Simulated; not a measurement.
# Density of states of 1T-TiO₂ monolayer

1T-TiO₂ monolayer; a = 2.995 Å in the plane. Computed with LDA (a plane-wave cutoff of 420 eV and 12 × 12 × 1 k-points). The curves are smoothed (Gaussian, σ = 0.13 eV). Zero is the top of the valence band.

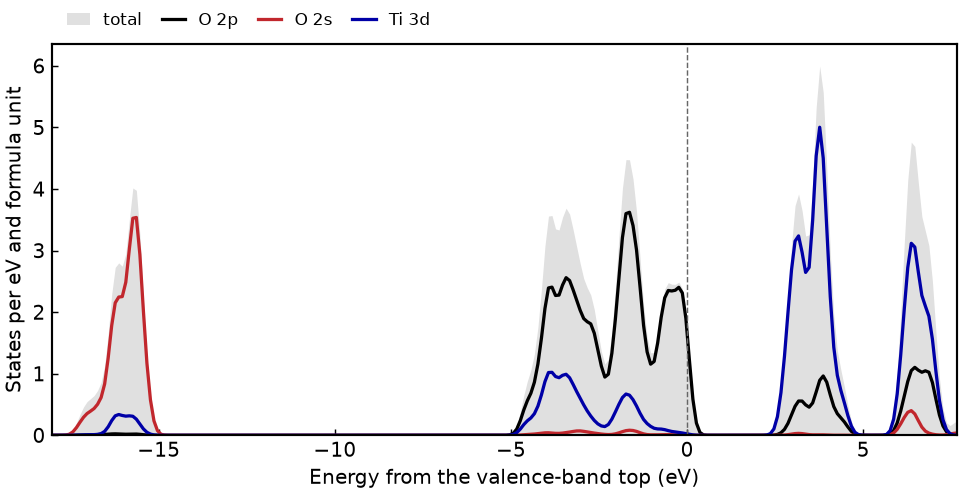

The uppermost 1 eV of the filled states is nearly all O 2p (95 %). Above the gap of 2.7 eV, the first 1.5 eV of empty states are mainly Ti 3d (83 %) with O 2p (15 %). The tallest filled peak in the plot stands near −1.7 eV and is mostly O 2p (80 %) with Ti 3d (15 %). The filled states in the plot form two groups, 10.3 eV from each other: 12 electrons per formula unit between −4.8 and 0.0 eV (O 2p leads) and 4 electrons per formula unit between −17.4 and −15.1 eV (O 2s leads).

LDA as a rule gives too small a gap.

Measured cost: 2.2 s on 4 threads of Intel Xeon Platinum 8488C (Sapphire Rapids), shared host (SCF, states at listed k-points, fields at the nuclei and DOS, LDA, TiO2, 3 atoms, k-mesh 12×12×1, cutoff 420 eV).
